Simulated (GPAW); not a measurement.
**Cu2Se (Berzelianite): what the settings do to the optical spectrum**

Settings are changed, step by step, from a base run on Cu2Se (Berzelianite). The cell comes from an older database entry, whose edges can differ from later determinations, mostly by under a per cent.

Calculated with GPAW 26.7.0; DFT, RPBE, plane-wave PAW (GPAW data sets), scalar-relativistic, RPA, optical limit.

The database entry behind the starting cell is an old determination (1945), so it need not match the best structure at ambient conditions.

**1. Set-up**

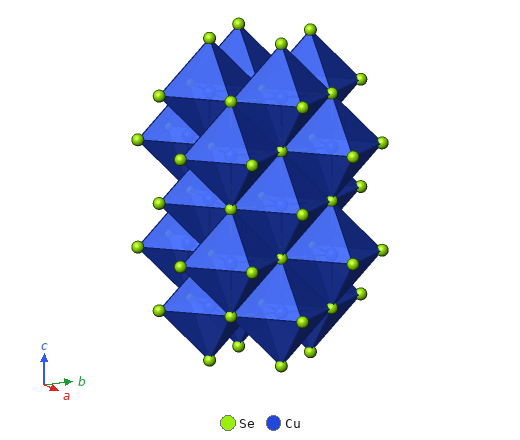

The cell as given, slightly off an axis (selenium green, copper blue). 1×1×2 cells are drawn. This picture shows the conventional cell, with its axes. Some periodic images of atoms are drawn too.

Coordinates:

```cif
data_structure
_symmetry_space_group_name_H-M 'F-43m'
_symmetry_Int_Tables_number 216
_cell_length_a 5.8400
_cell_length_b 5.8400
_cell_length_c 5.8400
_cell_angle_alpha 90.000
_cell_angle_beta 90.000
_cell_angle_gamma 90.000
_cell_volume 199.18
loop_
_atom_site_label
_atom_site_type_symbol
_atom_site_symmetry_multiplicity
_atom_site_Wyckoff_symbol
_atom_site_fract_x
_atom_site_fract_y
_atom_site_fract_z
_atom_site_occupancy
Se1 Se 4 a 0.00000 0.00000 0.00000 1
Cu1 Cu 4 b 0.50000 0.00000 0.00000 1
Cu2 Cu 4 c 0.25000 0.25000 0.25000 1
```

**2. Ground state**

The self-consistent density comes first; it also tells whether there is a gap, which decides the occupations and the need for a Drude term.

This step: DFT, RPBE, plane-wave PAW (GPAW data sets), scalar-relativistic, ground state (GPAW 26.7.0).

The input, gs.py:

```python
from ase import Atoms
from ase.dft.bandgap import bandgap
from gpaw import GPAW, PW, FermiDirac

atoms = Atoms(['Se', 'Cu', 'Cu'],
              cell=[[0.000000000000, 2.920000000000, 2.920000000000],
                    [2.920000000000, 0.000000000000, 2.920000000000],
                    [2.920000000000, 2.920000000000, 0.000000000000]],
              scaled_positions=[[0.000000000000, 0.000000000000, 0.000000000000],
                                [0.500000000000, 0.500000000000, 0.500000000000],
                                [0.750000000000, 0.750000000000, 0.750000000000]],
              pbc=[True, True, True])
atoms.calc = GPAW(mode=PW(450), xc='RPBE', kpts={'size': (7, 7, 7), 'gamma': True},
                  occupations=FermiDirac(0.05), maxiter=150, txt='gs.txt')
print('energy (eV)', atoms.get_potential_energy())
print('Fermi level (eV)', atoms.calc.get_fermi_level())
print('valence electrons', atoms.calc.get_number_of_electrons())
print('gap (eV)', bandgap(atoms.calc, output=None)[0])
print('direct gap (eV)', bandgap(atoms.calc, direct=True, output=None)[0])
atoms.calc.write('gs.gpw')
```

Run with:

```bash
$ OMP_NUM_THREADS=1 python gs.py
```

Numbers of over 12 decimals in the logs are rounded to 6 here.

The log of the run:

```text
__  _  _
 | _ |_)|_||  |
 |__||  | ||/\| - 26.7.0

Versions:
  Python: 3.12.14
  ASE:    3.29.0
  Numpy:  2.5.5
  Scipy:  1.18.1
  Libxc:  7.0.0

Input parameters:
  mode=PW(ecut=450.000000),
  kpts=MonkhorstPack(size=(7, 7, 7), gamma=True),
  maxiter=150,
  occupations=Occupations(name='fermi-dirac', width=0.05, fixmagmom=False),
  xc=XC(name='RPBE')

Diagonalizing LCAO Hamiltonian
Converting LCAO to pw mode

[...]
| band index |      eig [eV] | occ [0-2] |
|          0 |        -7.402 |     2.000 |
|        ... |               |           |
|          7 |         4.584 |     2.000 |
|          8 |         4.584 |     2.000 |
[...]
|         19 |        15.284 |     0.000 |
|         20 |        15.464 |     0.000 |

No gap
No difference between direct/indirect transitions

--- standard output ---
energy (eV) -9.348082
Fermi level (eV) 6.907018
valence electrons 28.0
gap (eV) 0.0
direct gap (eV) 0.0
[key lines of the parts left out:]
Converged in 10 steps
Free energy:      -9.350207
dipole moment: (-19.100177, -19.100177, -19.100177)  # |e|*Ang
```

Run time: 12 s. Hardware: 1 thread of Intel Xeon Platinum 8488C (Sapphire Rapids), shared host; peak memory 0.14 GiB.

Numbers from this step:

```
energy       : -9.348 eV
Fermi energy : 6.907 eV
electrons    : 28
```

There are states at the Fermi level within the smearing, so the occupations stay smeared and the carriers get a Drude term.

**3. Bands for the response**

The response needs many more empty bands than the density does.

This step: DFT, RPBE, plane-wave PAW (GPAW data sets), scalar-relativistic, bands at fixed density (GPAW 26.7.0).

The input, nscf.py:

```python
from ase.dft.bandgap import bandgap
from gpaw import GPAW, FermiDirac

calc = GPAW('gs.gpw').fixed_density(kpts={'size': (16, 16, 16), 'gamma': True}, nbands=46, convergence={'bands': 40},
                                    occupations=FermiDirac(0.05), txt='nscf.txt')
print('gap (eV)', bandgap(calc, output=None)[0])
print('direct gap (eV)', bandgap(calc, direct=True, output=None)[0])
print('top band over the Fermi level (eV)', min(calc.get_eigenvalues(kpt=k)[39] for k in range(len(calc.get_ibz_k_points()))) - calc.get_fermi_level())
calc.write('full.gpw', mode='all')
```

Run with:

```bash
$ OMP_NUM_THREADS=1 python nscf.py
```

The log of the run:

```text
Diagonalizing LCAO Hamiltonian
Converting LCAO to pw mode
convergence criteria:
- Maximum integral of absolute [eigenst]ate change: 4e-08 eV^2 / valence electron
maximum number of iterations: 150

SCF iterations
|iter     |      energy | eigst |  dens |
|iter:   1||             | +3.25 |       |
|iter:   2||             | +1.80 |       |
|iter:   3||             | +0.82 |       |
[...]
|iter:  12||             | -6.28 |       |
|iter:  13||             | -6.88 |       |
|iter:  14||             | -7.48c|       |
SCF steps: 14
  __  _  _
 | _ |_)|_||  |
 |__||  | ||/\| - 26.7.0

Versions:
  Python: 3.12.14
  ASE:    3.29.0
  Numpy:  2.5.5
  Scipy:  1.18.1
  Libxc:  7.0.0

Input parameters:
  mode=PW(ecut=450.000000),
  convergence={'bands': 40},
  gpts=array([21, 21, 21]),
  kpts=MonkhorstPack(size=(16, 16, 16), gamma=True),
  maxiter=150,
  nbands=46,
  occupations=Occupations(name='fermi-dirac', width=0.05, fixmagmom=False),
  parallel={},
  xc=XC(name='RPBE')

--- standard output ---
gap (eV) 0.0
direct gap (eV) 0.0
top band over the Fermi level (eV) 29.638821
```

Elapsed: 3.1 min, on 1 thread; peak memory 0.3 GiB.

**4. Dielectric function, RPA**

Local fields let the induced charge screen the field inside the cell, which as a rule lowers ε, most along directions where the density is uneven.

This step: DFT, RPBE, plane-wave PAW (GPAW data sets), scalar-relativistic, RPA, optical limit (GPAW 26.7.0).

The input, df.py:

```python
from gpaw.response.df import DielectricFunction

df = DielectricFunction('full.gpw', frequencies={'type': 'nonlinear', 'domega0': 0.03, 'omega2': 8},
                        ecut=80,
                        eta=0.05,
                        nbands=40,
                        rate=0.2,
                        txt='df.txt')
for direction in ['x']:
    df.get_dielectric_function(xc='RPA', direction=direction, filename=f'df_{direction}.csv')
```

Run with:

```bash
$ OMP_NUM_THREADS=1 python df.py
```

The log of the run:

```text
Using integrator: PointIntegrator
NonLinearFrequencyDescriptor(from 0.000 to 49.845 eV, 465 points)
Nonperiodic BCs:  [False False False]
Using integrator: PointIntegrator
NonLinearFrequencyDescriptor(from 0.000 to 49.845 eV, 465 points)
Nonperiodic BCs:  [False False False]
Using integrator: PointIntegrator

Calculating chi0 body with:
    Ground state adapter containing:
    Number of spins: 1
    Number of kpoints: 4096
    Number of irreducible kpoints: 145
    Number of completely occupied states: 12
    Number of partially occupied states: 15

[...]
Integral kind: spectral function wings

Calculating drude chi0 with:
    Number of frequency points:465
    Plasma frequency decay rate: 0.2 eV

    Ground state adapter containing:
    Number of spins: 1
    Number of kpoints: 4096
    Number of irreducible kpoints: 145
    Number of completely occupied states: 12
    Number of partially occupied states: 15

Symmetries of q_c:
    Direct symmetries (Uq -> q): 24
    Indirect symmetries (TUq -> q): 24
In total 48 allowed symmetries.

145 groups of equivalent kpoints. 96.4599609375% reduction.

Integral kind: intraband
Plasma frequency:
[[0.99-0.j 0.  -0.j 0.  -0.j]
 [0.  -0.j 0.99-0.j 0.  +0.j]
 [0.  -0.j 0.  +0.j 0.99-0.j]]
```

It took 31 s on 1 thread; peak memory 0.33 GiB.

Numbers from this step:

| Item | Value |
| --- | --- |
| centre of weight of the strongest loss peak in the window | 18.38 eV |

The Im ε, E ∥ x has structure finer than the step of the table below, so its rows give means over 2 eV, whole bins alone (the curve runs from 0.619 to 29.5 eV). Peaks (eV: height): 0.7: 16.3, 1.0: 17.7, 1.3: 16.7, 2.1: 18.3, 2.7: 21.7, 3.7: 12.0.

Sum at mesh points, not converged in k. Im ε, E ∥ x against photon energy; means over each step:

```csv
photon energy (eV),"Im ε, E ∥ x"
2,15.8
4,9.13
6,7.35
8,3.38
10,2.05
12,1.12
14,0.804
16,0.612
18,0.569
20,0.449
22,0.364
24,0.323
26,0.300
28,0.267
```

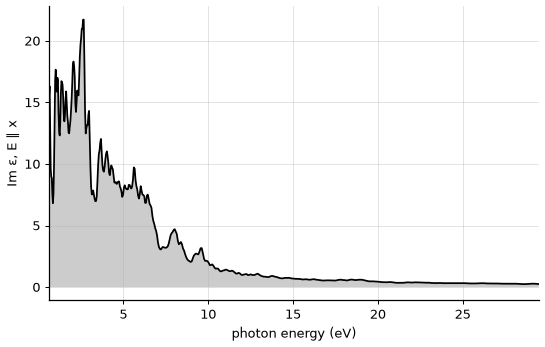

Im ε, E ∥ x against photon energy.

**5. Carrier damping, 0.4 eV**

The carriers' scattering rate is a typed number in the Drude term.

Changes to df.py since step 4:

```diff
@@ -6,3 +6,3 @@
                         nbands=40,
-                        rate=0.2,
+                        rate=0.4,
                         txt='df.txt')
```

Run with:

```bash
$ OMP_NUM_THREADS=1 python df.py
```

The log of the run:

```text
Using integrator: PointIntegrator
NonLinearFrequencyDescriptor(from 0.000 to 49.845 eV, 465 points)
Nonperiodic BCs:  [False False False]
Using integrator: PointIntegrator
NonLinearFrequencyDescriptor(from 0.000 to 49.845 eV, 465 points)
Nonperiodic BCs:  [False False False]
Using integrator: PointIntegrator

Calculating chi0 body with:
    Ground state adapter containing:
    Number of spins: 1
    Number of kpoints: 4096
    Number of irreducible kpoints: 145
    Number of completely occupied states: 12
    Number of partially occupied states: 15

[...]
Integral kind: spectral function wings

Calculating drude chi0 with:
    Number of frequency points:465
    Plasma frequency decay rate: 0.4 eV

    Ground state adapter containing:
    Number of spins: 1
    Number of kpoints: 4096
    Number of irreducible kpoints: 145
    Number of completely occupied states: 12
    Number of partially occupied states: 15

Symmetries of q_c:
    Direct symmetries (Uq -> q): 24
    Indirect symmetries (TUq -> q): 24
In total 48 allowed symmetries.

145 groups of equivalent kpoints. 96.4599609375% reduction.

Integral kind: intraband
Plasma frequency:
[[0.99-0.j 0.  -0.j 0.  -0.j]
 [0.  -0.j 0.99-0.j 0.  +0.j]
 [0.  -0.j 0.  +0.j 0.99-0.j]]
```

Elapsed: 31 s, on 1 thread; peak memory 0.32 GiB.

The runs together. The Im ε by photon energy; read off at these points:

```csv
photon energy (eV),base run,"carrier damping, 0.4 eV"
0.7,11.1,-
1.0,17.4,-
1.3,14.8,14.9
2.0,17.1,17.2
2.7,18.5,18.5
3.7,11.5,11.5
4.0,10.9,10.9
6.0,7.94,7.94
8.0,4.67,4.68
10.0,2.03,2.03
12.0,0.989,0.989
14.0,0.825,0.825
16.0,0.600,0.600
18.0,0.568,0.568
20.0,0.437,0.437
22.0,0.367,0.367
24.0,0.320,0.320
26.0,0.309,0.309
28.0,0.270,0.270
```

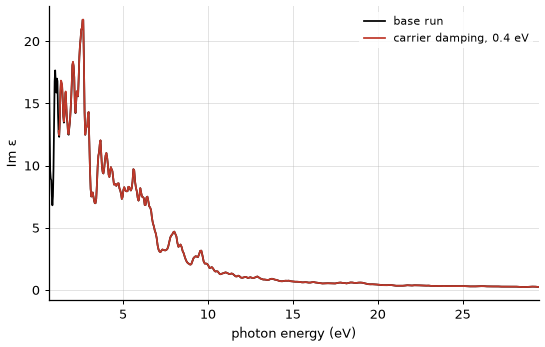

Im ε against photon energy.

The centre of weight of the strongest loss peak stays at 18.4 eV, at about the same cost with the bands' step included (this step alone took 31 s, against 31 s).

The most distinct maxima of the Im ε (base run) lie at 0.7, 1.0, 1.3, 2.1 and 2.7 eV, the highest at 2.66 eV.

**6. ALDA kernel**

ALDA on top of RPA lets exchange and correlation respond too.

This step: DFT, RPBE, plane-wave PAW (GPAW data sets), scalar-relativistic, linear-response TDDFT with the ALDA kernel, optical limit (GPAW 26.7.0).

The input, df.py:

```python
from gpaw.response.df import DielectricFunction

df = DielectricFunction('full.gpw', frequencies={'type': 'nonlinear', 'domega0': 0.03, 'omega2': 8},
                        ecut=80,
                        eta=0.05,
                        nbands=40,
                        rate=0.2,
                        txt='df.txt')
for direction in ['x']:
    df.get_dielectric_function(xc='ALDA', direction=direction, filename=f'df_{direction}.csv')
```

Run with:

```bash
$ OMP_NUM_THREADS=1 python df.py
```

The log of the run:

```text
Using integrator: PointIntegrator
NonLinearFrequencyDescriptor(from 0.000 to 49.845 eV, 465 points)
Nonperiodic BCs:  [False False False]
Using integrator: PointIntegrator
NonLinearFrequencyDescriptor(from 0.000 to 49.845 eV, 465 points)
Nonperiodic BCs:  [False False False]
Using integrator: PointIntegrator

Calculating chi0 body with:
    Ground state adapter containing:
    Number of spins: 1
    Number of kpoints: 4096
    Number of irreducible kpoints: 145
    Number of completely occupied states: 12
    Number of partially occupied states: 15

[...]
Integral kind: spectral function wings

Calculating drude chi0 with:
    Number of frequency points:465
    Plasma frequency decay rate: 0.2 eV

    Ground state adapter containing:
    Number of spins: 1
    Number of kpoints: 4096
    Number of irreducible kpoints: 145
    Number of completely occupied states: 12
    Number of partially occupied states: 15

Symmetries of q_c:
    Direct symmetries (Uq -> q): 24
    Indirect symmetries (TUq -> q): 24
In total 48 allowed symmetries.

145 groups of equivalent kpoints. 96.4599609375% reduction.

Integral kind: intraband
Plasma frequency:
[[0.99-0.j 0.  -0.j 0.  -0.j]
 [0.  -0.j 0.99-0.j 0.  +0.j]
 [0.  -0.j 0.  +0.j 0.99-0.j]]
```

Run time: 35 s. Hardware: 1 thread; peak memory 0.77 GiB.

Numbers from this step:

```
centre of weight of the strongest loss peak in the window : 18.69 eV
```

The Im ε has structure finer than the step of the table below, so its rows give means over 2 eV, whole bins alone (the curve runs from 0.619 to 29.5 eV). Peaks (eV: height): base run 0.7: 16.3, 1.0: 17.7, 1.3: 16.7, 2.1: 18.3, 2.7: 21.7, 3.7: 12.0; ALDA kernel 0.7: 16.5, 1.0: 18.0, 1.3: 17.1, 2.1: 18.5, 2.6: 21.8, 3.7: 12.2, 5.6: 10.3.

The runs together. Im ε against photon energy; means over each step:

```csv
photon energy (eV),base run,ALDA kernel
2,15.8,15.9
4,9.13,9.29
6,7.35,7.54
8,3.38,3.45
10,2.05,2.04
12,1.12,1.11
14,0.804,0.805
16,0.612,0.627
18,0.569,0.582
20,0.449,0.456
22,0.364,0.375
24,0.323,0.324
26,0.300,0.298
28,0.267,0.255
```

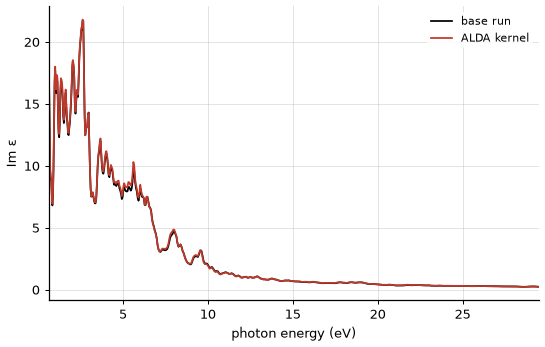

Im ε, plotted against photon energy.

The centre of weight of the strongest loss peak goes from 18.4 to 18.7 eV, at about the same cost with the bands' step included (this step alone took 35 s, against 31 s).

**7. Broadening, 0.02 eV**

Only the lines' width or shape changes, not the transitions.

This step: DFT, RPBE, plane-wave PAW (GPAW data sets), scalar-relativistic, RPA, optical limit (GPAW 26.7.0).

The input, df.py:

```python
from gpaw.response.df import DielectricFunction

df = DielectricFunction('full.gpw', frequencies={'type': 'nonlinear', 'domega0': 0.03, 'omega2': 8},
                        ecut=80,
                        eta=0.02,
                        nbands=40,
                        rate=0.2,
                        txt='df.txt')
for direction in ['x']:
    df.get_dielectric_function(xc='RPA', direction=direction, filename=f'df_{direction}.csv')
```

Run with:

```bash
$ OMP_NUM_THREADS=1 python df.py
```

The log of the run:

```text
Using integrator: PointIntegrator
NonLinearFrequencyDescriptor(from 0.000 to 49.845 eV, 465 points)
Nonperiodic BCs:  [False False False]
Using integrator: PointIntegrator
NonLinearFrequencyDescriptor(from 0.000 to 49.845 eV, 465 points)
Nonperiodic BCs:  [False False False]
Using integrator: PointIntegrator

Calculating chi0 body with:
    Ground state adapter containing:
    Number of spins: 1
    Number of kpoints: 4096
    Number of irreducible kpoints: 145
    Number of completely occupied states: 12
    Number of partially occupied states: 15

[...]
Integral kind: spectral function wings

Calculating drude chi0 with:
    Number of frequency points:465
    Plasma frequency decay rate: 0.2 eV

    Ground state adapter containing:
    Number of spins: 1
    Number of kpoints: 4096
    Number of irreducible kpoints: 145
    Number of completely occupied states: 12
    Number of partially occupied states: 15

Symmetries of q_c:
    Direct symmetries (Uq -> q): 24
    Indirect symmetries (TUq -> q): 24
In total 48 allowed symmetries.

145 groups of equivalent kpoints. 96.4599609375% reduction.

Integral kind: intraband
Plasma frequency:
[[0.99-0.j 0.  -0.j 0.  -0.j]
 [0.  -0.j 0.99-0.j 0.  +0.j]
 [0.  -0.j 0.  +0.j 0.99-0.j]]
```

Wall time 34 s (1 thread); peak memory 0.32 GiB.

Read-outs, printed or worked out from the files:

* centre of weight of the strongest loss peak in the window: 18.34 eV

The Im ε has structure finer than the step of the table below, so its rows give means over 2 eV, whole bins alone (the curve runs from 0.619 to 29.5 eV). Peaks (eV: height): base run 0.7: 16.3, 1.0: 17.7, 1.3: 16.7, 2.1: 18.3, 2.7: 21.7, 3.7: 12.0; broadening, 0.02 eV 0.7: 25.1, 1.0: 21.7, 1.1: 21.4, 1.3: 18.8, 1.6: 18.7, 2.0: 20.7, 2.7: 27.0.

The runs together. Table of Im ε by photon energy; means over each step:

```csv
photon energy (eV),base run,"broadening, 0.02 eV"
2,15.8,16.1
4,9.13,9.06
6,7.35,7.43
8,3.38,3.34
10,2.05,2.05
12,1.12,1.11
14,0.804,0.797
16,0.612,0.607
18,0.569,0.568
20,0.449,0.448
22,0.364,0.363
24,0.323,0.322
26,0.300,0.300
28,0.267,0.267
```

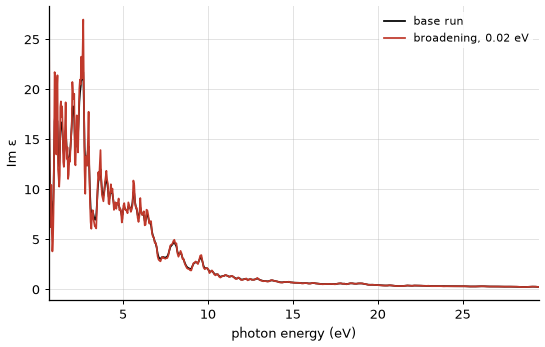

Im ε against photon energy.

The centre of weight of the strongest loss peak goes from 18.4 to 18.3 eV, at about the same cost with the bands' step included (this step alone took 34 s, against 31 s).

(Part 1 of 2 ends here.)

[Machine, clock and banner lines and Python warnings are left out of the logs.]

[Logs are printed without paths, hosts, clocks, repeated set-up lines and the standing remarks that a program may print on its own settings, such as how far it seeks lower states.]

[Hosts, paths, dates, database ids (printed as entryN), source tags and the programs' standing remarks are cut or masked in the printed files.]
